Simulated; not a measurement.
# The refractive index n and extinction coefficient k of TiO₂

Anatase (TiO₂) in the tetragonal space group I4₁/amd, with a = 3.784 Å and c = 9.515 Å. The response was computed with r²SCAN, from independent transitions between the bands, on a mesh of 8 × 8 × 8 k-points, with Gaussian lines of 0.25 eV full width. The curves follow from the dielectric function for the field along the optic axis.

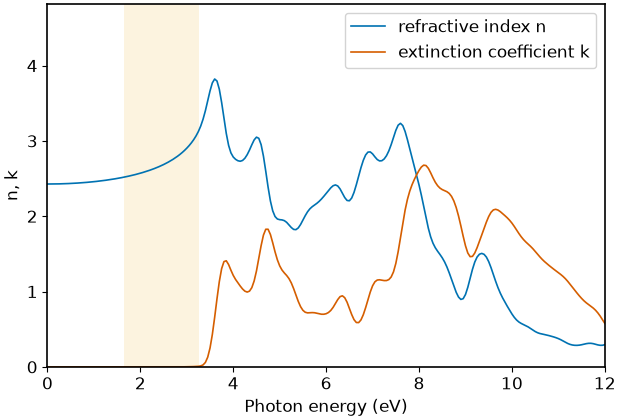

Far below the gap n is 2.43, and at 2 eV it has grown to 2.57. The smallest vertical gap on the mesh is 2.86 eV. n is largest at 3.6 eV, with 3.82. k, which sets how fast the wave dies away, is largest at 8.1 eV (2.68). Past its maximum n falls steeply while k is large: the anomalous dispersion of a strong absorption band. Visible light is shaded.

Small bumps, above all near the onset, can be left over from the k-mesh. Excitons are missing, so measured absorption is stronger near its onset. Local fields are left out too. The smallest gap of all, 2.55 eV on the mesh, is indirect; the weak absorption that sets in there needs phonons and is missing here. r²SCAN as a rule gives too small gaps, so direct absorption probably starts at a higher energy in the real crystal.

The run (SCF and optical response, r2SCAN, TiO2, 6 atoms, k-mesh 8×8×8, cutoff 500 eV, dense mesh 8×8×8) took 48 s on 4 threads of Arm Neoverse V2, shared host.
